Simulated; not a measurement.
# Run report: MnAl₂O₄, field-gradient calculation (part 1 of 2)

System: MnAl₂O₄ (Fd-3m, 14 atoms in the cell).
Method: DFT, PBE, plane waves, PAW, spin-polarised.

The structure derives from a Materials Project entry. Figures and captions count atoms from 1; the log counts them from 0 in places.

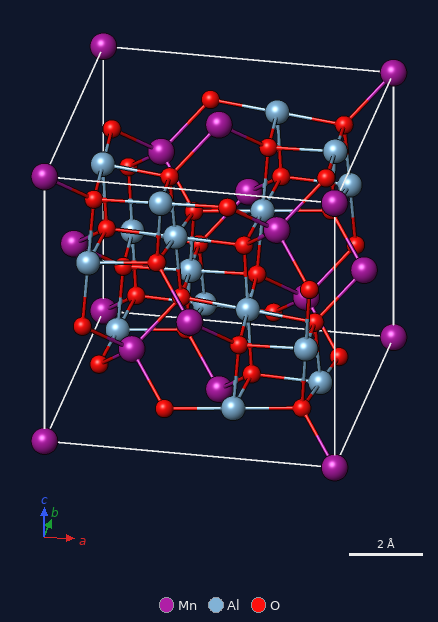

Figure 1. The structure (ball-and-stick view of the cell 4 times as large as that of the calculation, set on its symmetry axes, seen at an oblique angle). Near neighbours in the crystal (not all of them lie inside the picture): Mn has 4 O at 2.00 Å; Al has 6 O at 1.92 Å; O has 3 Al at 1.92 Å and 1 Mn at 2.00 Å.

### Key numbers

- outcome: converged
- space group (tolerance 0.01 Å): Fd-3m (227)
- electrons treated: 90
- free energy: −14502.7898 eV
- Fermi energy: 11.269 eV
- gap on the k-point mesh: 1.94 eV
- net moment of the cell: 10.00 μB
- integrated absolute moment: 10.01 μB
- pressure: 6.08 GPa
- field gradient V_zz (10²¹ V/m²): Mn 0.0000, Mn 0.0000, Al −1.25, Al −1.25, Al −1.25, Al −1.25, O −0.71, O −0.71 (the first 8 of 14 sites)
- largest force (length of the vector): 0.289 eV/Å
- hardware: 1 thread of Arm Neoverse V1, 24 GiB of memory available, shared host
- wall time: 42 s
- peak memory: 0.61 GiB

### Remarks

Settings chosen away from the usual ones: kpoints.mp_grid.shift = [0.5, 0.5, 0.5], scf.lower_state_search = "off". Warnings of the run: the k-point mesh lowers the symmetry that the run can use. Semilocal DFT without U tends to delocalise the d electrons of such compounds and to underestimate the gap. The cell is under a pressure of 6.1 GPa at this level, so it is not at its equilibrium volume.

### Input
```yaml
crystal:
  lattice:
    - [0.0, 4.0933241557, 4.0933241557]
    - [4.0933241557, 0.0, 4.0933241557]
    - [4.0933241557, 4.0933241557, 0.0]
  atoms:
    - { symbol: Mn, position: [0.25, 0.25, 0.25], spin: 5.0 }
    - { symbol: Mn, position: [0.0, 0.0, 0.0], spin: 5.0 }
    - { symbol: Al, position: [0.625, 0.625, 0.125] }
    - { symbol: Al, position: [0.125, 0.625, 0.625] }
    - { symbol: Al, position: [0.625, 0.625, 0.625] }
    - { symbol: Al, position: [0.625, 0.125, 0.625] }
    - { symbol: O, position: [0.39138102, 0.39138102, 0.39138102] }
    - { symbol: O, position: [0.85861898, 0.42414306, 0.85861898] }
    - { symbol: O, position: [0.82585694, 0.39138102, 0.39138102] }
    - { symbol: O, position: [0.39138102, 0.39138102, 0.82585694] }
    - { symbol: O, position: [0.85861898, 0.85861898, 0.85861898] }
    - { symbol: O, position: [0.39138102, 0.82585694, 0.39138102] }
    - { symbol: O, position: [0.85861898, 0.85861898, 0.42414306] }
    - { symbol: O, position: [0.42414306, 0.85861898, 0.85861898] }
magnetization:
  spin_polarized: true
kpoints:
  mp_grid: { grid: [5, 5, 5], shift: [0.5, 0.5, 0.5] }
scf:
  occupations: { method: fermi_dirac, width: 0.02 }
  lower_state_search: "off"
hamiltonian:
  xc: pbe
  pseudopotentials: { kind: paw }
output:
  forces: true
  stress: true
  populations: true
  efg:
    quadrupole_moments_barn: { Mn: 0.33, Al: 0.1466, O: -0.02558 }
    contact_densities: true
```

Run as:
```bash
dft run input.yaml --threads 1 --pin off --max-ram 3072MiB --backend cpu --events-out ev --progress --plain --runs-dir out
```

### The program's output
```
Warning: crystal.symmetry: narrowed to the stabiliser of the k-point mesh — unitary ops 48 → 12; excluded 36 operations that carry a point of the 5×5×5 mesh (shift [0.5, 0.5, 0.5]) off the mesh (the run samples exactly the mesh kpoints.mp_grid names, as under crystal.symmetry.detect: false, and its converged state has the mesh's symmetry, not the crystal's; ε∞, the Born charges and the force constants of a linear response (`dielectric:` by the response, `phonons.method: dfpt`) are averaged over those of the crystal's operations that the state keeps within a tolerance, where `mesh_tensors`, `unaveraged_element` or `gamma_mean_max_change_ev_ang2` stands beside them; a row that `dielectric.field_direction` solves alone is averaged likewise, with nothing beside; a Γ-centred mesh of equal divisions is mapped onto itself by every operation and keeps the whole group, as does a half-shifted one under kpoints.further_shifts: images)
Engine: dft, aarch64-unknown-linux-gnu
Pseudopotentials: kind: paw
Pseudopotential: Mn, paw, valence charge 15, recommended cutoff 420 eV (normal), Mn.paw
Pseudopotential: Al, paw, valence charge 3, recommended cutoff 420 eV (normal), Al.paw
Pseudopotential: O, paw, valence charge 6, recommended cutoff 420 eV (normal), O.paw
Functional definition: PBE
  parameter kappa = 0.804
  parameter beta = 0.06672455060314922
  exchange = pbe_x(kappa = kappa, mu = beta*pi^2/3)
  correlation = pbe_c(beta = beta)
Crystal: 14 atoms, lattice volume = 137.170 Å³
Basis set: ecut = 420 eV, 2733 PW (Γ), exchange–correlation on 80×80×80 points (8 copies of the dense FFT grid, shifted against one another)
Bands: 64, of which v1, the nominal top of the filled ones, is band 45 counted from 1 (44 counted from 0)
Symmetry: 12 space group operations
k-points: 19 of 125
Non-local potential: Mn, projectors of the file, l = 0: 3, l = 1: 2, l = 2: 3, l = 3: 1
Non-local potential: Al, projectors of the file, l = 0: 2, l = 1: 2, l = 2: 1
Non-local potential: O, projectors of the file, l = 0: 2, l = 1: 2, l = 2: 1
PAW form: soft (Blöchl's): semilocal exchange-correlation on the pseudo side does not see the compensation charge
PAW one-centre angular grid: Mn, 590 points (default); XC on 64 Gauss nodes
PAW one-centre angular grid: Al, 110 points (default); XC on 64 Gauss nodes
PAW one-centre angular grid: O, 110 points (default); XC on 64 Gauss nodes
Initial density: superposition of atomic densities (chi_scale 0.1, normalization cell, long waves kept (reshape's long-wave potential 0.20 eV rms))
Starting moments: Σ|m| = 10 μB on 2 of 14 sites
Initial wavefunctions: pseudopotential atomic-orbital guess
Functional: x = pbe(κ = 0.804, μ = 0.2195149727645171), c = pbe(β = 0.06672455060314922)
SCF iter   1: F=—  HF=-14521.211034 eV  |F-HF|=—  |Δ(HF+E_count)|=         —  Δρ=2.93e-1 (↑8.17e-2 ↓2.93e-1)  dr2=2.26e2  dr2_m=1.51e1  M=5.966 μB ∫|m|=5.966 μB  β_m=0.30  ethr=3.10e-3  ⟨swp⟩=6.7  Hψ=9803  notcnv=0  defer=31
preconditioner: auto → Kerker (q_TF=auto, 2.543 Å⁻¹)  [metal: Δε(μ)=0.007 eV  Ē_g=14.199 eV  σ=0.020 eV  W_gap=0.09  n_scr=26 (ndim 8)  ℏωp=27.3 eV  f_vac=0.000  D(μ)=12.24/eV (n_scr^D=168)]
spin=Collinear: Kerker preconditioning applied to the charge; magnetization (m = ρ↑ − ρ↓) channel mixes plain (no charge-response kernel on spin).
SCF iter   2: F=—  HF=-14506.290382 eV  |F-HF|=—  |Δ(HF+E_count)|=    1.49e1  Δρ=5.41e-2 (↑5.41e-2 ↓4.93e-2)  dr2=1.23e1  dr2_m=9.39e-2  M=10.000 μB ∫|m|=10.000 μB  β_m=0.30  ethr=3.10e-3  ⟨swp⟩=4.0  Hψ=5641  notcnv=0  defer=403
preconditioner: auto → Resta (q_TF=auto, 2.543 Å⁻¹)  ε∞=4.3  [insulator: Δε(μ)=2.204 eV  Ē_g=15.022 eV  σ=0.020 eV  W_gap=1.00  n_scr=26 (ndim 8)  ℏωp=27.3 eV  f_vac=0.000  D(μ)=0.00/eV (n_scr^D=0)  ε∞_Penn≈4.3]
spin=Collinear: Resta preconditioning applied to the charge; magnetization (m = ρ↑ − ρ↓) channel mixes plain (no charge-response kernel on spin).
SCF iter   3: F=—  HF=-14503.444247 eV  |F-HF|=—  |Δ(HF+E_count)|=    2.85e0  Δρ=2.73e-2 (↑2.73e-2 ↓2.57e-2)  dr2=3.71e0  dr2_m=3.23e-2  M=10.000 μB ∫|m|=10.001 μB  β_m=0.30  ethr=3.10e-3  ⟨swp⟩=2.9  Hψ=4434  notcnv=0  defer=405
Mixer restart at iter 3: flushing history
spin-set hold released at iteration 3 (the charge has settled, or the pull on large starting moments outlasts its swing): the magnetisation degrees of freedom join the quasi-Newton model from the next iteration; the mixer history was flushed
SCF iter   4: F=—  HF=-14502.856123 eV  |F-HF|=—  |Δ(HF+E_count)|=   5.88e-1  Δρ=1.71e-2 (↑1.69e-2 ↓1.71e-2)  dr2=1.56e0  dr2_m=1.54e-2  M=10.000 μB ∫|m|=10.002 μB  β_m=0.51  ethr=3.10e-3  ⟨swp⟩=2.5  Hψ=3636  notcnv=0  defer=406
SCF iter   5: F=—  HF=-14502.736902 eV  |F-HF|=—  |Δ(HF+E_count)|=   1.19e-1  Δρ=8.14e-3 (↑8.14e-3 ↓7.31e-3)  dr2=1.93e-1  dr2_m=3.73e-3  M=10.000 μB ∫|m|=10.005 μB  β_m=0.60  ethr=1.74e-3  ⟨swp⟩=2.9  Hψ=3745  notcnv=0  defer=406
SCF iter   6: F=—  HF=-14502.787597 eV  |F-HF|=—  |Δ(HF+E_count)|=   5.07e-2  Δρ=1.68e-3 (↑1.54e-3 ↓1.68e-3)  dr2=8.93e-3  dr2_m=3.84e-4  M=10.000 μB ∫|m|=10.008 μB  β_m=0.71  ethr=2.15e-4  ⟨swp⟩=2.9  Hψ=4032  notcnv=0  defer=404
SCF iter   7: F=—  HF=-14502.790112 eV  |F-HF|=—  |Δ(HF+E_count)|=   2.52e-3  Δρ=1.10e-3 (↑1.10e-3 ↓6.40e-4)  dr2=2.37e-3  dr2_m=1.02e-4  M=10.000 μB ∫|m|=10.009 μB  β_m=0.68  ethr=9.92e-6  ⟨swp⟩=2.3  Hψ=3862  notcnv=0  defer=404
SCF iter   8: F=—  HF=-14502.790187 eV  |F-HF|=—  |Δ(HF+E_count)|=   7.53e-5  Δρ=2.95e-4 (↑2.95e-4 ↓1.87e-4)  dr2=1.97e-4  dr2_m=1.02e-5  M=10.000 μB ∫|m|=10.009 μB  β_m=0.84  ethr=2.63e-6  ⟨swp⟩=2.2  Hψ=4060  notcnv=0  defer=404
SCF iter   9: F=—  HF=-14502.790374 eV  |F-HF|=—  |Δ(HF+E_count)|=   1.87e-4  Δρ=4.78e-5 (↑4.78e-5 ↓4.26e-5)  dr2=7.26e-6  dr2_m=6.96e-7  M=10.000 μB ∫|m|=10.009 μB  β_m=0.88  ethr=2.19e-7  ⟨swp⟩=2.0  Hψ=3594  notcnv=0  defer=404
SCF iter  10: F=—  HF=-14502.789764 eV  |F-HF|=—  |Δ(HF+E_count)|=   6.10e-4  Δρ=2.31e-5 (↑2.31e-5 ↓9.95e-6)  dr2=8.00e-7  dr2_m=1.33e-7  M=10.000 μB ∫|m|=10.009 μB  β_m=0.94  ethr=8.07e-9  ⟨swp⟩=2.0  Hψ=3891  notcnv=0  defer=404
iter 11 met the thresholds in force, and the SCF goes on: an eigenvalue changes by 0.058 meV, over its tolerance of 0.056 meV (output.eigenvalues, Limitations)
SCF iter  11: F=-14502.789764 eV  HF=-14502.789764 eV  |F-HF|=7.09e-10  |Δ(HF+E_count)|=   2.12e-7  Δρ=1.72e-6 (↑1.72e-6 ↓1.12e-6)  dr2=4.74e-9  dr2_m=1.27e-9  M=10.000 μB ∫|m|=10.009 μB  β_m=0.97  ethr=1.11e-10  ⟨swp⟩=12.7  Hψ=13379  notcnv=0
SCF iter  12: F=-14502.789764 eV  HF=-14502.789764 eV  |F-HF|=4.00e-10  |Δ(HF+E_count)|=   1.81e-9  Δρ=5.62e-7 (↑5.62e-7 ↓2.39e-7)  dr2=5.20e-10  dr2_m=7.57e-11  M=10.000 μB ∫|m|=10.009 μB  ethr=5.26e-12  ⟨swp⟩=1.0  Hψ=5779  notcnv=0
SCF 1 converged in 12 iterations: F = -14502.789764 eV  dr2 = 5.20e-10
  greatest PAW one-centre occupation: 1.004 electrons in one spin orbital (limit 2), on the Mn atom at site 1 (counted from 0), in its partial waves of l = 1
```

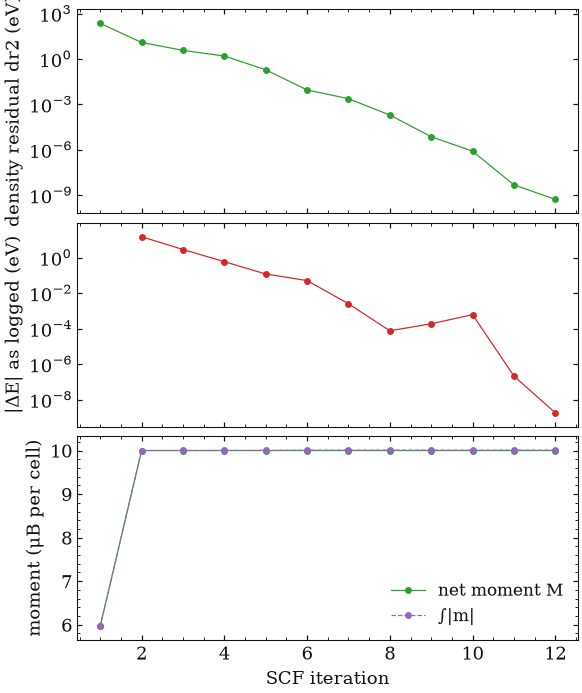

Figure 2. Convergence of the self-consistent field: density residual dr2, size of the energy change and magnetic moment against the SCF iteration. The residual falls at every step. The net moment goes from 6.0 to 10.0 μB per cell.

```
SCF converged after 12 iterations
an eigenvalue changed by more than its tolerance at an iteration that met the thresholds in force, so the SCF went on 1 time: the last check found none over its tolerance
Magnetization: 10.0000 μB (50.0000 up, 40.0000 down)
Absolute magnetization: 10.0086 μB (∫|ρ↑−ρ↓|, with the PAW one-centre terms)
Spin contamination: 0.0140 ħ² per cell (⟨S²⟩ above its minimum at these occupations)
Per-site moments (μB) at R_I (Å): [(3.8679629548439585, 0.8269548999033715), (3.8679629548439576, 0.8269548999033711), (0.007101575607721356, 0.7927988954615584), (0.007101575607721127, 0.7927988954615584), (0.007101026653884269, 0.7927988954615586), (0.007101575607721172, 0.7927988954615584), (0.058852356628942455, 0.7927988954615586), (0.058855279434532656, 0.7927988954615584), (0.05885527943453287, 0.7927988954615586), (0.058855279434532726, 0.7927988954615586), (0.058852356628941734, 0.7927988954615589), (0.05885527943453263, 0.7927988954615586), (0.05885527943453275, 0.7927988954615584), (0.05885527943453253, 0.7927988954615584)]
Free energy (F): -14502.789764 eV
Harris-Foulkes:  -14502.789764 eV  (|F-HF|=4.00e-10)
Internal energy: -14502.789764 eV  (E = F + TS)
E sigma→0 (E₀):  -14502.789764 eV
Fermi energy:    11.269357 eV
--- Per-component energies (eV) ---
  E_band       = -528.482870
  E_kinetic    = 2132.891996
  E_local      = -7520.955308  (includes V_loc(G=0)·N_el)
  E_nonlocal   = 927.314904
  E_hartree    = 3011.688387
  E_xc         = -983.186946
  E_vxc        = -1169.228579  (∫ρ·V_xc dr)
  E_paw        = -5751.710480  (= ΣΔE_a)
  E_vpaw       = -921.901462  (= ΣTr[D̂ρ^β])
  E_aug_tail   = 0.020189  (compensation charges beyond the density's cutoff)
  E_ewald      = -6318.852505
  E_smearing   = -0.000000  (= −TS)
  E_closure    = 0.000000  (closes the sum)
  Σ components = -14502.789764   (vs F -14502.789764, Δ=0.00e0)
--- Forces (eV/Å), atoms counted from 1 ---
  atom   1  Mn     0.00000907     0.00000907     0.00000907
  atom   2  Mn    -0.00000907    -0.00000907    -0.00000907
  atom   3  Al     0.00000000    -0.00000000    -0.00000000
  atom   4  Al     0.00000000     0.00000000     0.00000000
  atom   5  Al     0.00000000    -0.00000000     0.00000000
  atom   6  Al     0.00000000     0.00000000    -0.00000000
  atom   7  O     -0.16712819    -0.16712819    -0.16712819
  atom   8  O     -0.16708977     0.16711815    -0.16708977
  atom   9  O     -0.16711815     0.16708977     0.16708977
  atom  10  O      0.16708977     0.16708977    -0.16711815
  atom  11  O      0.16712819     0.16712819     0.16712819
  atom  12  O      0.16708977    -0.16711815     0.16708977
  atom  13  O     -0.16708977    -0.16708977     0.16711815
  atom  14  O      0.16711815    -0.16708977    -0.16708977
  max |Σ_I F_I| component: 1.67e-16 eV/Å
--- Stress (GPa, compression-positive) ---
        6.083529       0.000123       0.000123
        0.000123       6.083529       0.000123
        0.000123       0.000123       6.083529
  P = ⅓ Tr σ = 6.0835 GPa (60.835 kbar)
```
